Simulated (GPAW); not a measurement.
# F K-edge XANES of KCrF3 (P4/mmm), part 2 of 3

Aim: the dependence of the F K near-edge features of KCrF3 (P4/mmm) on volume.

GPAW 26.7.0; X-ray absorption from dipole matrix elements to empty bands, plane-wave PAW LDA.

So far. Step 2 (The field without a hole): The mesh shows no gap, so the system is treated as a metal and the core electron is put at the Fermi level (neutral cell).

**4. Spectrum with XCH, F atom 3**

The holes are 5.8 Å apart. In GPAW the data set carries the hole's charge, so charge=0 means a charged cell and charge=-1 a neutral one. The excited electron is kept in the cell, where it fills the lowest empty states and screens the hole. After the field has converged, empty bands are computed with the density fixed and the dipole matrix elements are summed.

The absorber has 2 Cr at 2.05 Å (linear, site symmetry mmm).

File xas.py:

```python
import numpy as np
from ase import Atoms
from ase.parallel import parprint, paropen
from gpaw import GPAW, PW, FermiDirac, Mixer, MixerDif, setup_paths
from gpaw.test import gen
setup_paths.insert(0, '.')
gen('F', name='fch1s', xcname='LDA', corehole=(1, 0, 1), write_xml=True)
from gpaw.mpi import world
world.barrier()

atoms = Atoms('Cr2K2F6',
    cell=[[-4.09361, 4.09361, 0],
     [-4.09361, -4.09361, 0],
     [4.09361, 0, 4.600637]],
    scaled_positions=[[0, 0, 0],
     [0.5, 0.5, 0],
     [0.25, 0.75, 0.5],
     [0.75, 0.25, 0.5],
     [0.75, 0.75, 0],
     [0.25, 0.25, 0],
     [0.25, 0.75, 0],
     [0.75, 0.25, 0],
     [0.25, 0.25, 0.5],
     [0.75, 0.75, 0.5]],
    magmoms=[3.0, 3.0, 0.0, 0.0, 0.0, 0.0, 0.0, 0.0, 0.0, 0.0],
    pbc=True)
atoms.calc = calc = GPAW(legacy_gpaw=True, mode=PW(500), xc='LDA', setups={4: 'fch1s'},
    kpts={'size': (4, 4, 4), 'gamma': True}, occupations=FermiDirac(0.1),
    charge=-1, mixer=MixerDif(0.05, 8, 50), maxiter=150,
    convergence={'density': 0.0001}, txt='scf.txt')
energy = atoms.get_potential_energy() + calc.get_reference_energy()
ef = calc.get_fermi_level()
out = dict(energy=energy, fermi=ef, forces=atoms.get_forces().tolist(), magmoms=atoms.get_magnetic_moments().tolist())
parprint(f'all-electron energy {energy:.4f} eV, Fermi level {ef:.4f} eV')
ev = np.array([[calc.get_eigenvalues(k, s) for k in range(len(calc.get_ibz_k_points()))] for s in range(calc.get_number_of_spins())])
out['homo'], out['lumo'], out['counts'] = ev[ev < ef].max(), ev[ev > ef].min(), sorted(set((ev < ef).sum((0, 2)).tolist()))
out['filled'] = (ev[:, 0] < ef).sum(1).tolist()

from ase.units import Ha
from gpaw.xas import dipole_matrix_elements
nb = int(calc.get_number_of_electrons() / 2) + 105
top, nb = nb, nb + 8 + nb // 12
nscf = calc.fixed_density(kpts={'size': (5, 5, 5), 'gamma': True}, nbands=nb,
    convergence={'bands': top, 'eigenstates': 1e-5}, maxiter=60, txt='nscf.txt')
cell = atoms.cell.array
ops = [cell.T @ U.T @ np.linalg.inv(cell.T) for U in nscf.wfs.kd.symmetry.op_scc]
E = np.arange(-6, 34, 0.1)
fwhm = np.interp(E, [4, 25], [0.9, 3.5])
Y, X, zero, highest = 0, 0, 1e9, 1e9
for spin in range(nscf.get_number_of_spins()):
    wfs = nscf.wfs
    A = dipole_matrix_elements(wfs.setups[4])
    eps = np.zeros((wfs.kd.nibzkpts, nb))
    d = np.zeros((3, A.shape[1], wfs.kd.nibzkpts, nb), complex)
    for kpt in wfs.kpt_u:
        if kpt.s == spin and 4 in kpt.P_ani:
            eps[kpt.k] = kpt.eps_n * Ha
            d[:, :, kpt.k] = (kpt.weight * wfs.nspins / 2) ** 0.5 * np.inner(A, kpt.P_ani[4])
    world.sum(eps)
    world.sum(d)
    T = np.einsum('amkn,bmkn->abkn', d, d.conj()).real
    T = sum(np.einsum('ai,ijkn,bj->abkn', R, T, R) for R in ops) / len(ops)
    empty = eps > ef
    zero, highest = min(zero, eps[empty].min()), min(highest, eps[:, top - 1].min())
    lines = [(eps, T, empty)] if spin == 0 else lines + [(eps, T, empty)]
for eps, T, empty in lines:
    f = np.einsum('aakn->akn', T).reshape(3, -1)
    x = eps.ravel() - zero
    w = np.interp(x, E, fwhm) / 2.35482
    g = np.exp(-0.5 * ((E[:, None] - x) / w) ** 2) / (w * (2 * np.pi) ** 0.5)
    Y = Y + (f * empty.ravel()) @ g.T
    X = X + (f * ~empty.ravel()) @ g.T
out.update(E=E.round(2).tolist(), xas=Y.tolist(), xes=X.tolist(), zero=zero, valid=highest - zero, nk=len(eps), nb=nb)
for i in range(0, len(E), 10):
    parprint(f'{E[i]:7.2f}', *(f'{v:10.3e}' for v in Y[:, i]))
import json
with paropen('out.json', 'w') as f:
    json.dump(out, f)
```

Run with:

```bash
> OMP_NUM_THREADS=1 mpirun -n 2 gpaw python xas.py
```

Numbers of over 12 decimals in the logs are rounded to 6 here.

What it wrote:

```text
Input parameters:
  charge: -1
  convergence: {density: 0.0001}
  kpts: {gamma: True,
         size: (4, 4, 4)}
  maxiter: 150
  mixer: {backend: pulay,
          beta: 0.05,
          method: difference,
          nmaxold: 8,
          weight: 50}
  mode: {ecut: 500.0,
         name: pw}
  occupations: {fixmagmom: False,
                name: fermi-dirac,
                width: 0.1}
  setups: {4: fch1s}

Initialize ...

[... PAW data sets ...]

Reference energy: -105225.138554  # eV

Spin-polarized calculation.
Initial magnetic moment: 6.000000

[... convergence settings ...]
Symmetries present (total): 4
  [... symmetry matrices ...]

64 k-points: 4 x 4 x 4 Monkhorst-Pack grid + [1/8,1/8,1/8]
18 k-points in the irreducible part of the Brillouin zone
       k-points in crystal coordinates                weights
   0:     0.00000000    0.00000000    0.00000000          1/64
   1:     0.00000000    0.00000000    0.25000000          2/64
   2:     0.00000000    0.00000000    0.50000000          1/64
   3:     0.25000000   -0.25000000    0.00000000          2/64
   4:     0.25000000   -0.25000000    0.25000000          4/64
   5:     0.25000000   -0.25000000    0.50000000          2/64
   6:     0.25000000    0.00000000    0.00000000          8/64
   7:     0.25000000    0.00000000    0.50000000          8/64
   8:     0.25000000    0.25000000   -0.25000000          2/64
   9:     0.25000000    0.25000000    0.25000000          2/64
          ...
  17:     0.50000000    0.50000000    0.50000000          1/64

Wave functions: Plane wave expansion
  Cutoff energy: 500.000 eV
  Number of coefficients (min, max): 3895, 3942
  Pulay-stress correction: 0.000000 eV/Ang^3 (de/decut=0.000000)
  Using FFTW library
  Wavefunction extrapolation:
    Improved wavefunction reuse through dual PAW basis

Occupation numbers: Fermi-Dirac:
  width: 0.1000  # eV

Eigensolver
   Davidson(niter=2)

Densities:
  Coarse grid: 32*32*32 grid
  Fine grid: 64*64*64 grid
  Total Charge: 0.000000

Density mixing:
  Method: difference
  Backend: pulay
  Linear mixing parameter: 0.05
  old densities: 8
  Width of damping distribution: 1.1
  Damping of long wavelength oscillations: 50

[... Hamiltonian set-up ...]
Number of atoms: 10
Number of atomic orbitals: 52
Number of bands in calculation: 52
Number of valence electrons: 73
Bands to converge: occupied

... initialized

Initializing position-dependent things.

Density initialized from atomic densities
Creating initial wave functions:
  52 bands from LCAO basis set

                    K
             F          F
                 K
               F
        F    Cr    F    Cr
            F

Atomic positions and initial magnetic moments

Positions:
   0 Cr     0.000000    0.000000    0.000000    ( 0.0000,  0.0000,  3.0000)
   1 Cr    -4.093610    0.000000    0.000000    ( 0.0000,  0.0000,  3.0000)
   2 K     -2.046805   -2.046805    2.300318    ( 0.0000,  0.0000,  0.0000)
   3 K     -2.046805    2.046805    2.300318    ( 0.0000,  0.0000,  0.0000)
   4 F     -6.140415    0.000000    0.000000    ( 0.0000,  0.0000,  0.0000)
   5 F     -2.046805    0.000000    0.000000    ( 0.0000,  0.0000,  0.0000)
   6 F     -4.093610   -2.046805    0.000000    ( 0.0000,  0.0000,  0.0000)
   7 F     -4.093610    2.046805    0.000000    ( 0.0000,  0.0000,  0.0000)
   8 F      0.000000    0.000000    2.300318    ( 0.0000,  0.0000,  0.0000)
   9 F     -4.093610    0.000000    2.300318    ( 0.0000,  0.0000,  0.0000)

Unit cell:
           periodic     x           y           z      points  spacing
  1. axis:    yes   -4.093610    4.093610    0.000000    32     0.1531
  2. axis:    yes   -4.093610   -4.093610    0.000000    32     0.1531
  3. axis:    yes    4.093610    0.000000    4.600637    32     0.1438

  Lengths:   5.789239   5.789239   6.158206
  Angles:  118.037063 118.037063  90.000000

[...]
iter:  39   -83.809420c  -7.26  -4.86c   +8.9026
iter:  40   -83.809426c  -7.94c -5.16c   +8.9026

Converged after 40 iterations.

Dipole moment: (-0.974436, 0.000000, 0.000000) |e|*Ang

Total magnetic moment: (0.000000, 0.000000, 8.902647)
Local magnetic moments:
   0 Cr ( 0.000000,  0.000000,  3.726077)
   1 Cr ( 0.000000,  0.000000,  3.726077)
   2 K  ( 0.000000,  0.000000,  0.005211)
   3 K  ( 0.000000,  0.000000,  0.005211)
   4 F  ( 0.000000,  0.000000, -0.067535)
   5 F  ( 0.000000,  0.000000,  0.032943)
   6 F  ( 0.000000,  0.000000,  0.029490)
   7 F  ( 0.000000,  0.000000,  0.029490)
   8 F  ( 0.000000,  0.000000,  0.030327)
   9 F  ( 0.000000,  0.000000,  0.030327)

Energy contributions relative to reference atoms: (reference = -105225.138554)

Kinetic:        +71.997686
Potential:      -77.116360
External:        +0.000000
XC:             -78.840068
Entropy (-ST):   -0.086390
Local:           +0.192511
SIC:             +0.000000
--------------------------
Free energy:    -83.852621
Extrapolated:   -83.809426

Spin contamination: 1.551424 electrons
Showing only first 2 kpts
                      Up                     Down
 Kpt  Band  Eigenvalues  Occupancy  Eigenvalues  Occupancy
  0    34      3.85433    1.00000      6.83826    0.00001
  0    35      4.36282    1.00000      6.95785    0.00000
  0    36      4.48678    0.99999      7.58560    0.00000
  0    37      4.60129    0.99998      7.63336    0.00000

  1    34      4.02546    1.00000      7.04933    0.00000
  1    35      4.30518    1.00000      7.16588    0.00000
  1    36      4.65299    0.99997      7.40589    0.00000
  1    37      4.65344    0.99997      7.75559    0.00000

Fermi level: 5.68659

No gap
No difference between direct/indirect transitions

Forces in eV/Ang:
  0 Cr   -2.64757    0.00000    0.00000
  1 Cr    2.64757    0.00000    0.00000
  2 K     0.00000    0.00000    0.00000
  3 K     0.00000    0.00000   -0.00000
  4 F     0.00000    0.00000    0.00000
  5 F     0.00000    0.00000    0.00000
  6 F     0.00000    0.00000    0.00000
  7 F     0.00000   -0.00000    0.00000
  8 F     0.00000    0.00000   -0.00000
  9 F     0.00000    0.00000    0.00000
Scalar-relativistic atomic LDA calculation for F (Fluorine, Z=9)
Core hole in 1s state (1s occupation: 1.0)
300 radial gridpoints.
|------------------------------------------------|
|------------------------------------------------|
[... the atom generator's iteration count ...]

Energy contributions:
-------------------------
Kinetic:      +73.074518
XC:            -7.529720
Potential:   -138.883139
-------------------------
Total:        -73.338341

state      eigenvalue         ekin         rmax
-----------------------------------------------
1s^1.0 :   -27.508849    38.870947        0.112
2s^2.0 :    -1.877741     5.094802        0.712
2p^5.0 :    -1.212468     4.802793        0.605
-----------------------------------------------
(units: Bohr and Hartree)

Generating PAW setup
Kinetic energy of the core from tauc = 38.910803
Cutoffs:
rc(s)=1.200
rc(p)=1.200
rc(d)=1.200
rc(vbar)=1.080
rc(comp)=1.200
rc(nct)=1.200

Kinetic energy of the core states: 38.870947
Charge: 1.0
Core electrons: 1.0
Valence electrons: 7.0
Pseudo-core charge: 0.000102
Shape function alpha=6.944
Pseudo-electron charge 5.398325
state    eigenvalue         norm
--------------------------------
2s(2) :    -1.877741     1.039630
*s    :    -0.877741
2p(5) :    -1.212468     0.663793
*p    :    -0.212468
*d    :     0.000000
--------------------------------

Diagonalizing with gridspacing h=0.050

state   all-electron     PAW
-------------------------------
2s:      -1.877741    -1.879888
2p:      -1.212468    -1.215269
*d:                   -0.058611
*f:                   -0.013370
-------------------------------
<dir> UserWarning: Initial realspace grid (30,30,32) inconsistent with symmetries.
  warnings.warn(
<dir> UserWarning: Using symmetrized grid: (32,32,32).

  warnings.warn('Using symmetrized grid: ({},{},{}).\n'.format(*N_c))
<dir> UserWarning: Initial realspace grid (30,30,32) inconsistent with symmetries.
  warnings.warn(
<dir> UserWarning: Using symmetrized grid: (32,32,32).

  warnings.warn('Using symmetrized grid: ({},{},{}).\n'.format(*N_c))
all-electron energy -105308.9480 eV, Fermi level 5.6866 eV
  -6.00  1.300e-59  7.741e-61  4.282e-62
  -5.00  3.257e-43  1.841e-44  1.115e-45
  -4.00  9.098e-30  4.666e-31  3.227e-32
  -3.00  2.941e-19  1.269e-20  1.113e-21
  -2.00  1.170e-11  3.796e-13  5.347e-14
  -1.00  6.243e-07  1.492e-08  5.529e-09
  -0.00  5.893e-05  2.822e-06  3.322e-06
[...]
31.00  8.403e-05  7.748e-05  7.012e-05
  32.00  6.265e-05  6.800e-05  6.071e-05
  33.00  5.717e-05  6.685e-05  5.444e-05
```

Elapsed: 7.3 min, on 2 MPI ranks of Arm Neoverse V2, shared host; peak memory 0.73 GiB.

The F K spectrum, F atom 3, excited-electron core hole (neutral cell) (energy from the lowest empty level; intensity scaled to a mean of 1 over the first 20 eV; polarised curves are means over the symmetry-equivalent atoms):

| E (eV) | isotropic | ε ⊥ c | ε ∥ c |
| --- | --- | --- | --- |
| -2.0 | 0.00 | 0.00 | 0.00 |
| -0.5 | 0.07 | 0.10 | 0.00 |
| 1.0 | 0.97 | 0.85 | 1.22 |
| 2.5 | 1.28 | 1.55 | 0.76 |
| 4.0 | 1.95 | 1.96 | 1.94 |
| 5.5 | 1.04 | 1.10 | 0.93 |
| 7.0 | 1.40 | 1.69 | 0.81 |
| 8.5 | 0.88 | 1.07 | 0.50 |
| 10.0 | 0.63 | 0.86 | 0.19 |
| 11.5 | 0.43 | 0.49 | 0.33 |
| 13.0 | 0.80 | 0.64 | 1.12 |
| 14.5 | 1.20 | 1.03 | 1.55 |
| 16.0 | 1.12 | 1.14 | 1.07 |
| 17.5 | 0.74 | 0.70 | 0.82 |
| 19.0 | 0.63 | 0.49 | 0.92 |
| 20.5 | 0.80 | 0.59 | 1.23 |
| 22.0 | 1.04 | 0.88 | 1.38 |
| 23.5 | 1.11 | 1.03 | 1.27 |
| 25.0 | 1.00 | 1.02 | 0.97 |
| 26.5 | 1.06 | 1.18 | 0.82 |
| 28.0 | 1.35 | 1.58 | 0.90 |
| 29.5 | 1.50 | 1.70 | 1.11 |

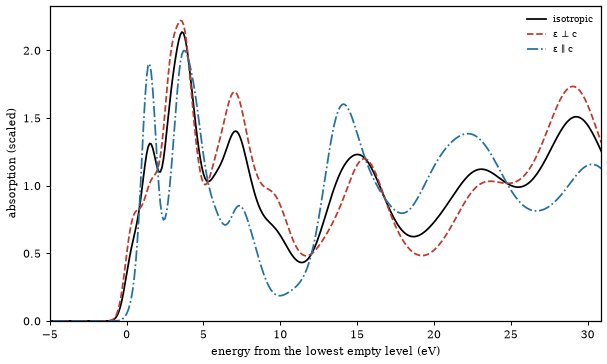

The F K edge, F atom 3, excited-electron core hole (neutral cell): main maxima at 1.5, 3.6 and 7.1 eV.

Main maxima below 24 eV (height): 1.5 eV (1.31), 3.6 eV (2.14), 7.1 eV (1.40), 15.0 eV (1.23) and 23.1 eV (1.12). A K edge sees empty p states; the first features are F p mixed into the empty d states of the Cr neighbours, and the broad ones above probably into the cations' higher empty bands.

The total-energy difference is 680.00 eV. The functional leaves an error in such absolute values: in the free atom LDA prices this hole 4.7 eV below PBE (computed apart), and PBE is itself good to a few eV.

**5. Supercell without a hole, the energy reference**

The cell changes for the next run, so it gets a reference energy of its own.

The cell differs from the one that the last finished run ended in (a 5.789 → 5.610 Å, b 5.789 → 5.610 Å, c 6.158 → 5.968 Å).

File scf.py:

```python
import numpy as np
from ase import Atoms
from ase.parallel import parprint, paropen
from gpaw import GPAW, PW, FermiDirac, Mixer, MixerDif, setup_paths
from gpaw.test import gen
setup_paths.insert(0, '.')
gen('F', name='nch1s', xcname='LDA', corehole=(1, 0, 0), write_xml=True)
from gpaw.mpi import world
world.barrier()

atoms = Atoms('Cr2K2F6',
    cell=[[-3.9669214, 3.9669214, 0],
     [-3.9669214, -3.9669214, 0],
     [3.9669214, 0, 4.45825698]],
    scaled_positions=[[0, 0, 0],
     [0.5, 0.5, 0],
     [0.25, 0.75, 0.5],
     [0.75, 0.25, 0.5],
     [0.75, 0.75, 0],
     [0.25, 0.25, 0],
     [0.25, 0.75, 0],
     [0.75, 0.25, 0],
     [0.25, 0.25, 0.5],
     [0.75, 0.75, 0.5]],
    magmoms=[3.0, 3.0, 0.0, 0.0, 0.0, 0.0, 0.0, 0.0, 0.0, 0.0],
    pbc=True)
atoms.calc = calc = GPAW(legacy_gpaw=True, mode=PW(500), xc='LDA', setups={4: 'nch1s'},
    kpts={'size': (4, 4, 4), 'gamma': True}, occupations=FermiDirac(0.1),
    charge=0, mixer=MixerDif(0.05, 8, 50), maxiter=150,
    convergence={'density': 0.0001}, txt='scf.txt')
energy = atoms.get_potential_energy() + calc.get_reference_energy()
ef = calc.get_fermi_level()
out = dict(energy=energy, fermi=ef, forces=atoms.get_forces().tolist(), magmoms=atoms.get_magnetic_moments().tolist())
parprint(f'all-electron energy {energy:.4f} eV, Fermi level {ef:.4f} eV')
ev = np.array([[calc.get_eigenvalues(k, s) for k in range(len(calc.get_ibz_k_points()))] for s in range(calc.get_number_of_spins())])
out['homo'], out['lumo'], out['counts'] = ev[ev < ef].max(), ev[ev > ef].min(), sorted(set((ev < ef).sum((0, 2)).tolist()))
out['filled'] = (ev[:, 0] < ef).sum(1).tolist()
import json
with paropen('out.json', 'w') as f:
    json.dump(out, f)
```

Run with:

```bash
> OMP_NUM_THREADS=1 mpirun -n 2 gpaw python scf.py
```

What it wrote:

```text
Input parameters:
  convergence: {density: 0.0001}
  kpts: {gamma: True,
         size: (4, 4, 4)}
  maxiter: 150
  mixer: {backend: pulay,
          beta: 0.05,
          method: difference,
          nmaxold: 8,
          weight: 50}
  mode: {ecut: 500.0,
         name: pw}
  occupations: {fixmagmom: False,
                name: fermi-dirac,
                width: 0.1}
  setups: {4: nch1s}

Initialize ...

[...]
<dir> UserWarning: Initial realspace grid (30,30,32) inconsistent with symmetries.
  warnings.warn(
<dir> UserWarning: Using symmetrized grid: (32,32,32).

  warnings.warn('Using symmetrized grid: ({},{},{}).\n'.format(*N_c))
<dir> UserWarning: Initial realspace grid (30,30,32) inconsistent with symmetries.
  warnings.warn(
<dir> UserWarning: Using symmetrized grid: (32,32,32).

  warnings.warn('Using symmetrized grid: ({},{},{}).\n'.format(*N_c))
all-electron energy -105989.4645 eV, Fermi level 5.7079 eV
[key lines of the parts left out:]
Converged after 31 iterations.
Dipole moment: (-0.000001, -0.000000, -0.000000) |e|*Ang
Free energy:    -61.034163
Fermi level: 5.70786
```

Run time: 2 min. Hardware: 2 MPI ranks; peak memory 0.39 GiB; 4 min of CPU time.

Reference energy: -105989.465 eV with the cores included.

**6. Spectrum with XCH, F atom 3**

Shorter bonds are expected to push antibonding states and scattering resonances up, and longer ones down; the cell is scaled to test that.

Changed against the first core-hole run: volume scale from 1 to 0.91.

xas.py, as its differences from that of step 4:

```diff
@@ -11,5 +11,5 @@
 atoms = Atoms('Cr2K2F6',
-    cell=[[-4.09361, 4.09361, 0],
-     [-4.09361, -4.09361, 0],
-     [4.09361, 0, 4.600637]],
+    cell=[[-3.9669214, 3.9669214, 0],
+     [-3.9669214, -3.9669214, 0],
+     [3.9669214, 0, 4.45825698]],
     scaled_positions=[[0, 0, 0],
@@ -40,3 +40,3 @@
 from gpaw.xas import dipole_matrix_elements
-nb = int(calc.get_number_of_electrons() / 2) + 105
+nb = int(calc.get_number_of_electrons() / 2) + 96
 top, nb = nb, nb + 8 + nb // 12
```

Run with:

```bash
> OMP_NUM_THREADS=1 mpirun -n 2 gpaw python xas.py
```

What it wrote:

```text
Input parameters:
  charge: -1
  convergence: {density: 0.0001}
  kpts: {gamma: True,
         size: (4, 4, 4)}
  maxiter: 150
  mixer: {backend: pulay,
          beta: 0.05,
          method: difference,
          nmaxold: 8,
          weight: 50}
  mode: {ecut: 500.0,
         name: pw}
  occupations: {fixmagmom: False,
                name: fermi-dirac,
                width: 0.1}
  setups: {4: fch1s}

[...]
warnings.warn(
<dir> UserWarning: Using symmetrized grid: (32,32,32).

  warnings.warn('Using symmetrized grid: ({},{},{}).\n'.format(*N_c))
all-electron energy -105308.7417 eV, Fermi level 6.9229 eV
  -6.00  1.251e-59  4.714e-62  1.552e-62
  -5.00  3.116e-43  1.139e-45  5.180e-46
  -4.00  8.629e-30  3.200e-32  2.062e-32
  -3.00  2.757e-19  1.192e-21  1.058e-21
[...]
32.00  1.014e-04  8.556e-05  7.571e-05
  33.00  7.477e-05  7.226e-05  6.934e-05
[key lines of the parts left out:]
Converged after 52 iterations.
Dipole moment: (-0.904114, -0.000000, -0.000000) |e|*Ang
Free energy:    -83.645589
Fermi level: 6.92288
```

Run time: 7 min. Hardware: 2 MPI ranks; peak memory 0.73 GiB; 14 min of CPU time.

```csv
E (eV),first run,this run
-2.0,0.00,0.00
-1.0,0.00,0.00
0.0,0.34,0.39
1.0,0.97,1.43
2.0,1.13,0.92
3.0,1.80,1.96
4.0,1.95,1.89
5.0,1.09,0.86
6.0,1.13,0.98
7.0,1.40,1.47
8.0,1.09,1.29
9.0,0.77,0.90
10.0,0.63,0.68
11.0,0.46,0.47
12.0,0.49,0.43
13.0,0.80,0.65
14.0,1.12,0.95
15.0,1.23,1.10
16.0,1.12,1.11
17.0,0.85,0.97
18.0,0.66,0.74
19.0,0.63,0.60
20.0,0.73,0.61
21.0,0.88,0.71
22.0,1.04,0.85
23.0,1.12,1.00
24.0,1.08,1.06
25.0,1.00,1.03
26.0,1.01,0.96
27.0,1.14,0.93
28.0,1.35,1.01
29.0,1.50,1.20
```

Against the first run the r.m.s. difference is 14 %. The highest intensity below 16 eV goes from 3.6 eV (2.14) to 3.5 eV (2.20).

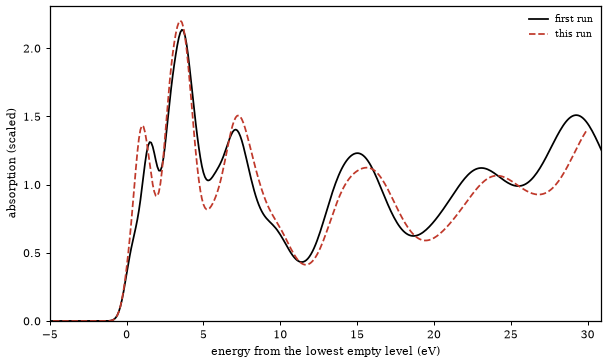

The effect of the change (volume scale from 1 to 0.91).

The photon energy of the zero moves by +0.72 eV.

[end of part 2 of 3]

[Banner, clock and machine lines of the logs are left out without a mark of their own.]

[Logs are printed without paths, hosts, clocks, repeated set-up lines and the standing remarks that a program may print on its own settings, such as how far it seeks lower states.]

[Hosts, paths, dates, database ids (printed as entryN), source tags and the programs' standing remarks are cut or masked in the printed files.]

[Lists of maxima count a maximum above −3 eV only where it reaches 4 % of the highest in the window and stands out from its surroundings by 2 % of it (1.5 % where it reaches 55 %); shoulders and weaker maxima are passed over, and of the rest the first, up to two pre-edge ones and the few strongest are named.]
